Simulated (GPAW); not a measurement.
# LiBr (Fm-3m): refractive index against wavelength

The refractive index of LiBr (Fm-3m) below the direct gap (4.94 eV on the mesh) is read from one computed spectrum, n = √(Re ε).

Cell: a, b, c = 3.890, 3.890, 3.890 Å (primitive vectors), 2 atoms.

Method: GPAW 26.7.0, PBE, RPA, k-mesh 11×11×11, local fields up to 60 eV, Lorentzian half width 0.15 eV.

Launch of the response step: `OMP_NUM_THREADS=1 python df.py`. The run took 85 s, its band step included, on 1 thread of Arm Neoverse V1, on a shared host.

```tsv
wavelength (nm)	photon energy E (eV)	n
850	1.459	1.7853
700	1.771	1.7946
633	1.959	1.8012
532	2.331	1.8171
450	2.755	1.8401
405	3.061	1.8606
365	3.397	?
```

In the single-oscillator model n² − 1 = E₀E_d/(E₀² − E²), so 1/(n² − 1) = E₀/E_d − E²/(E₀E_d) is linear in E².

Working, on the rows shown:

| x = E² (eV²) | y = 1/(n² − 1) |
| --- | --- |
| 2.12762 | 0.457185 |
| 3.13716 | 0.450331 |
| 3.83641 | 0.445569 |
| 5.43137 | 0.434433 |
| 7.59115 | 0.419117 |
| 9.37179 | 0.406202 |

Means: x̄ = 5.2493, ȳ = 0.43547. Σ(x − x̄)(y − ȳ) = -0.2726, Σ(x − x̄)² = 38.71. Slope = -0.2726 / 38.71 = -0.007041; intercept = ȳ − slope · x̄ = 0.47243. Turned back into n, the line misses the rows shown by at most 0.0004.

Problem. What does the fit predict for the withheld row, and how well does it do?

Solution. At x = 11.538 the line gives y = 0.39119, that is 1.8858. The run gave 1.8878, so the extrapolation is off by 0.002, 1.9 % of the range in the table.

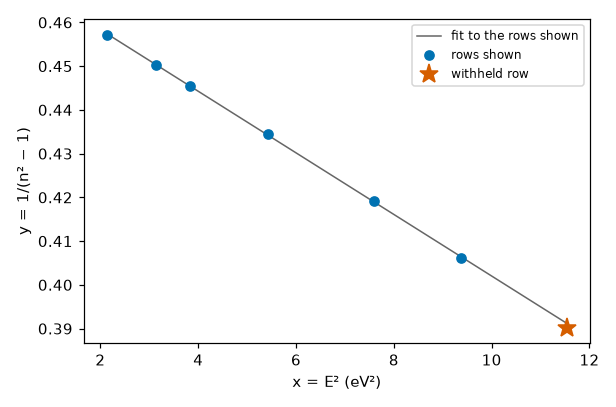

Refitted with all rows, the slope is -0.007126 and the intercept 0.47279. These give E₀ = √(intercept/−slope) = 8.15 eV and E_d = E₀/intercept = 17.2 eV; E₀ is 1.7 times the direct gap. The electronic limit at long wavelengths, without lattice vibrations, is n = √(1 + 1/intercept) = 1.765. Excitons are left out; PBE gaps are as a rule too small. The values come from a sum over the points of one k-mesh and carry its error, which grows as the direct gap shrinks. Spin-orbit coupling is left out.

[Logs are printed without paths, hosts, clocks, repeated set-up lines and the standing remarks that a program may print on its own settings, such as how far it seeks lower states.]
